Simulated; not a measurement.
# Electron–phonon scattering in Os (P6_3/mmc), part 3 of 4

The plan: relax Os (P6_3/mmc), check its phonons, and, if the lattice is stable, compute its Eliashberg function and ρ(T).

DFT PBE, scalar-relativistic, plane waves, PAW.

So far, log mean phonon energy ħω_log (meV): step 6 (resistivity: q 2×2×2, k 6×6×4, scattering 12×12×8) 15.9. Also resistivity at 300 K (μΩ cm): step 6 11.2. The relaxed cell has a = 2.752, c = 4.353 Å (conventional setting).

## Step 7: Electron–phonon run: q 3×3×2, k 9×9×6, scattering 18×18×8

The next rung changes the q mesh, which sets the reach of the force constants and couplings; the k mesh of the density and its response; the scattering mesh, which samples the Fermi surface; the phonon self-energy between the q points, now taken in.

Input file input.yaml:

```yaml
crystal:
  lattice:
    - [2.7516208293, 0.0, 0.0]
    - [-1.3758104146, 2.3829735397, 0.0]
    - [0.0, 0.0, 4.3530935351]
  atoms:
    - { symbol: Os, position: [0.3333333333, 0.6666666667, 0.25] }
    - { symbol: Os, position: [0.6666666667, 0.3333333333, 0.75] }
kpoints:
  mp_grid: { grid: [9, 9, 6] }
hamiltonian:
  xc: pbe
scf:
  occupations: { method: methfessel_paxton, width: 0.2 }
output:
  eigenvalues: true
phonons:
  method: dfpt
  qmesh: [3, 3, 2]
  temperatures: { t_max: 1000, t_step: 50 }
  qpath:
    path:
      - [[0.0, 0.0, 0.0], [0.5, 0.0, 0.0], [0.33333333, 0.33333333, 0.0], [0.0, 0.0, 0.0], [0.0, 0.0, 0.5], [0.5, 0.0, 0.5], [0.33333333, 0.33333333, 0.5], [0.0, 0.0, 0.5]]
      - [[0.5, 0.0, 0.5], [0.5, 0.0, 0.0]]
      - [[0.33333333, 0.33333333, 0.5], [0.33333333, 0.33333333, 0.0]]
    npoints: 10
  electrical_resistivity:
    mesh: [18, 18, 8]
    temperatures: [20.0, 50.0, 80.0, 100.0, 150.0, 200.0, 273.0, 300.0, 400.0, 500.0, 600.0, 800.0]
  superconductivity: { mesh: [18, 18, 8] }
```

On the command line:

```
$ dft run input.yaml --threads 4 --pin off --max-ram 10240MiB --backend cpu --events-out ev --progress --plain --runs-dir out
```

Numbers of over 12 decimals in the logs are rounded to 6 here.

The program printed:

```text
[...]
Crystal: 2 atoms, lattice volume = 28.543 Å³
Basis set: ecut = 420 eV, 573 PW (Γ), exchange–correlation on 40×40×60 points (8 copies of the dense FFT grid, shifted against one another)
Bands: 20, of which v1, the nominal top of the filled ones, is band 16 counted from 1 (15 counted from 0)
Symmetry: 24 space group operations
k-points: 48 of 486
[...]
gaps at the Fermi level over the full bandwidth under μ* = 0.1, 0.357 K: 0.126 to 0.254 meV
[...]
not converged in the mesh (the transition temperature): between neighbouring meshes, the two finest first, λ moves by 1.38 % and the anisotropic transition temperature over the full bandwidth at μ* = 0.13 by 8.37 %; converged means that the two finest part by at most 2.00 % and 5.00 %
  vibrations of 18 cells: unjudged by the run; compare a larger repeat
[...]
[key lines of the parts left out:]
SCF converged after 7 iterations
Free energy (F): -22769.099576 eV
Fermi energy:    25.418528 eV
```

It took 3.3 min on 4 threads of Arm Neoverse V2, shared host; peak memory 2.8 GiB.

This step gave:

```
zero point energy                                 : 0.06064 eV/cell
highest frequency, solved or plainly interpolated : 227.0 cm⁻¹
Debye temperature (second moment)                 : 310 K
resistivity at 300 K                              : 8.248 μΩ cm, mean of the axes
coupling constant λ                               : 0.4333
density of states at the Fermi level              : 0.6175 states/eV a spin and cell
log mean phonon energy ħω_log                     : 19.15 meV
transport coupling constant λ_tr                  : 0.5109, 0.5109, 0.4456 (xx, yy, zz)
Drude plasma energy                               : 7.766, 7.766, 9.041 eV (xx, yy, zz)
resistivity times mean free path                  : 6.564, 6.564, 4.546 × 10⁻¹⁶ Ω m² (xx, yy, zz)
second-moment phonon energy ħω₂                   : 19.91 meV
coupling λ by branch                              : 0.0844, 0.0822, 0.0746, 0.0674, 0.0651, 0.0596 (branches by rank of frequency)
```

By its own test the run is not converged in the mesh. λ = 0.433 and 8.25 μΩ cm at 300 K, against 0.567 and 11.2 in the run with q 2×2×2, k 6×6×4, scattering 12×12×8 (-23.6 % and -26.4 %). N(E_F) moves by +2.5 % and the coupling-weighted phonon energy by +17.1 %; λ goes as N/ω², which would give -25.2 % if the matrix elements stayed.

## Step 8: Resistivity: q 3×3×2, k 12×12×6, scattering 18×18×12

The next rung changes the k mesh of the density and its response; the scattering mesh, which samples the Fermi surface.

Edit input.yaml of step 7 so:

```diff
@@ -9,3 +9,3 @@
 kpoints:
-  mp_grid: { grid: [9, 9, 6] }
+  mp_grid: { grid: [12, 12, 6] }
 hamiltonian:
@@ -27,4 +27,4 @@
   electrical_resistivity:
-    mesh: [18, 18, 8]
+    mesh: [18, 18, 12]
     temperatures: [20.0, 50.0, 80.0, 100.0, 150.0, 200.0, 273.0, 300.0, 400.0, 500.0, 600.0, 800.0]
-  superconductivity: { mesh: [18, 18, 8] }
+  superconductivity: { mesh: [18, 18, 12] }
```

The program printed:

```text
[...]
Crystal: 2 atoms, lattice volume = 28.543 Å³
Basis set: ecut = 420 eV, 573 PW (Γ), exchange–correlation on 40×40×60 points (8 copies of the dense FFT grid, shifted against one another)
Bands: 20, of which v1, the nominal top of the filled ones, is band 16 counted from 1 (15 counted from 0)
Symmetry: 24 space group operations
k-points: 76 of 864
[...]
0.14      0.542         0.549         0.489         0.489         0.543         0.544          0.544
      0.16      0.285         0.288         0.252         0.252         0.293         0.293          0.293
      0.20      0.046         0.046    none_found    none_found    none_found    none_found     none_found
  none_found: no transition down to 0.1 K
[...]
vibrations of 18 cells: unjudged by the run; compare a larger repeat
[...]
[key lines of the parts left out:]
SCF converged after 7 iterations
Free energy (F): -22769.093108 eV
Fermi energy:    25.339458 eV
```

Wall time 4.2 min (4 threads); peak memory 2.9 GiB.

This step gave:

```yaml
zero_point_energy: 0.05957 eV/cell
highest_frequency_solved_or_plainly_interpolated: 221.6 cm⁻¹
debye_temperature_second_moment: 305 K
resistivity_at_300_k: 8.035 μΩ cm, mean of the axes
coupling_constant_lambda: 0.433
density_of_states_at_the_fermi_level: 0.6183 states/eV a spin and cell
log_mean_phonon_energy_omega_log: 19.18 meV
transport_coupling_constant_lambda_tr: 0.506, 0.506, 0.4566 (xx, yy, zz)
drude_plasma_energy: 7.853, 7.853, 9.188 eV (xx, yy, zz)
resistivity_times_mean_free_path: 6.479, 6.479, 4.454 × 10⁻¹⁶ Ω m² (xx, yy, zz)
second_moment_phonon_energy_omega: 19.92 meV
coupling_lambda_by_branch: 0.0837, 0.0822, 0.0766, 0.0663, 0.064, 0.0602 (branches by rank of frequency)
```

Solved on the 3×3×2 mesh alone; all other wavevectors are interpolated. The phonon branches at the labelled points (cm⁻¹):

```
    point  branch 1  branch 2  branch 3  branch 4  branch 5  branch 6
        Γ         0         0         0       145       145       218
        M       122       123       148       186       200       208
        K       131       131       172       176       176       222
        Γ         0         0         0       145       145       218
        A       112       112       112       112       171       171
        L       147       147       166       166       221       221
        H       151       151       190       190       203       203
        A       112       112       112       112       171       171
jump to L       147       147       166       166       221       221
        M       122       123       148       186       200       208
jump to H       151       151       190       190       203       203
        K       131       131       172       176       176       222
```

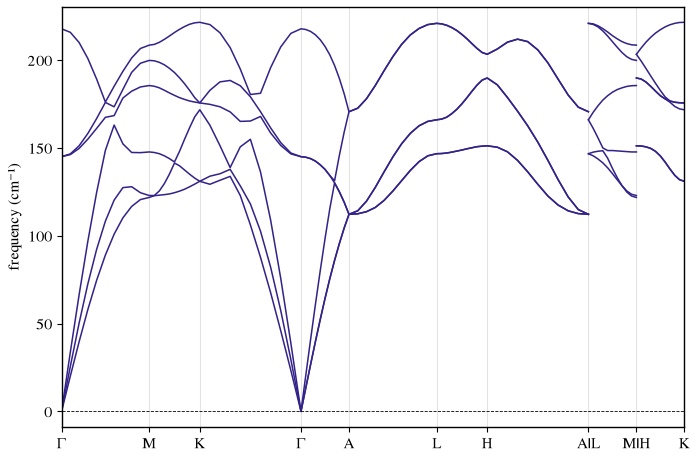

Phonon branches along the path.

By its own test the run is not converged in the mesh. λ = 0.433 and 8.04 μΩ cm at 300 K, against 0.433 and 8.25 in the run with q 3×3×2, k 9×9×6, scattering 18×18×8 (-0.1 % and -2.6 %). The run's own test puts 8 % between its two finest meshes on the component of the resistivity at 300 K that moves most, more than that change.

## Step 9: Cost and result by level

Times are for 4 threads of Arm Neoverse V2, shared host. Results by setting:

```
no.                                      run  resistivity at 300 K (μΩ cm, mean of the axes)  coupling constant λ  log mean phonon energy ħω_log (meV)     time  memory (GiB)
  1     q 2×2×2, k 6×6×4, scattering 12×12×8                                           11.21               0.5669                                15.89     43 s          0.69
  2     q 3×3×2, k 9×9×6, scattering 18×18×8                                           8.248               0.4333                                19.15  3.3 min           2.8
  3  q 3×3×2, k 12×12×6, scattering 18×18×12                                           8.035                0.433                                19.18  4.2 min           2.9
```

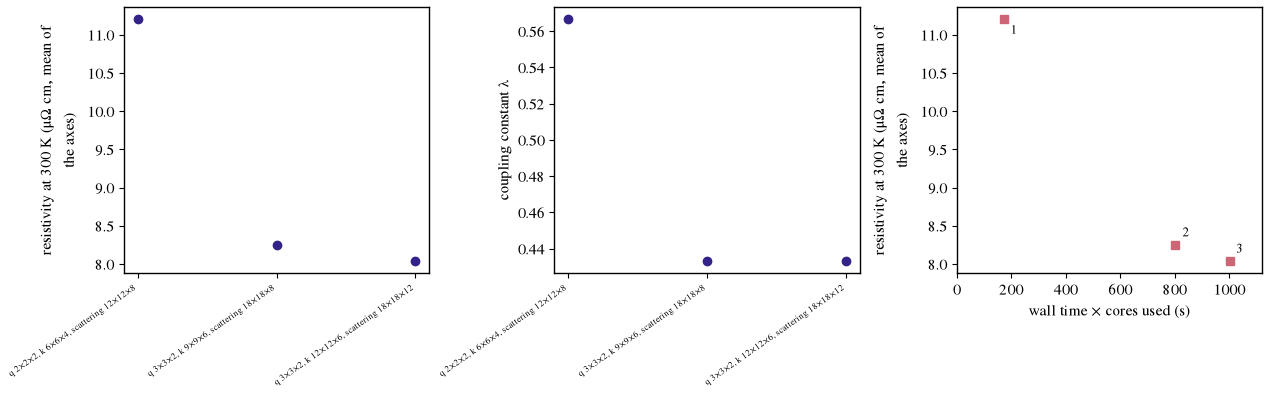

The series as plots; the last panel sets the first result against cost, with the runs numbered as in the table.

The runs together, line α²F. Table of Eliashberg function α²F, α²F by phonon energy; read off at these points:

```
phonon energy (meV)  q 2×2×2, k 6×6×4, scattering 12×12×8  q 3×3×2, k 9×9×6, scattering 18×18×8  q 3×3×2, k 12×12×6, scattering 18×18×12
                1.0                                     0                                     0                                        0
                2.0                                1.0e-4                                     0                                        0
                3.0                                4.1e-4                                1.0e-4                                   1.0e-4
                4.0                               0.00232                                4.5e-4                                   5.6e-4
                5.0                               0.00462                                8.3e-4                                  0.00104
                6.0                               0.00784                               0.00159                                  0.00152
                7.0                                0.0121                               0.00246                                  0.00230
                8.0                                0.0181                               0.00377                                  0.00326
                9.0                                0.0286                               0.00523                                  0.00484
               10.0                                0.0445                               0.00735                                  0.00718
               11.0                                0.0771                                0.0101                                   0.0102
               12.0                                 0.290                                0.0153                                   0.0147
               13.0                                 0.491                                0.0247                                   0.0222
               13.2                                 0.528                                0.0325                                   0.0262
               14.0                                 0.324                                0.0821                                   0.0790
               15.0                                 0.217                                 0.275                                    0.277
               16.0                                 0.573                                 0.322                                    0.287
               16.9                                 0.359                                 0.415                                    0.408
               17.0                                 0.314                                 0.407                                    0.409
               18.0                                 0.238                                 0.271                                    0.323
               18.6                                 0.401                                 0.387                                    0.413
               19.0                                 0.383                                 0.348                                    0.339
               20.0                                 0.458                                 0.339                                    0.353
               20.3                                 0.532                                 0.389                                    0.409
               21.0                                 0.403                                 0.457                                    0.453
               21.3                                 0.434                                 0.489                                    0.433
               22.0                                 0.269                                 0.441                                    0.432
               23.0                                 0.411                                 0.321                                    0.326
               24.0                                 0.352                                 0.277                                    0.307
```

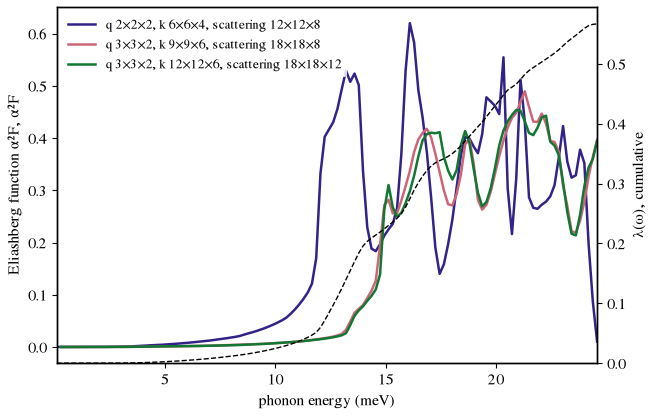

Eliashberg function α²F, α²F against phonon energy. The dashed line is the running λ.

(Continued in part 4 of 4.)

[Logs are printed without paths, hosts, clocks, repeated set-up lines and the standing remarks that a program may print on its own settings, such as how far it seeks lower states.]

[Hosts, paths, dates, database ids (printed as entryN), source tags and the programs' standing remarks are cut or masked in the printed files.]
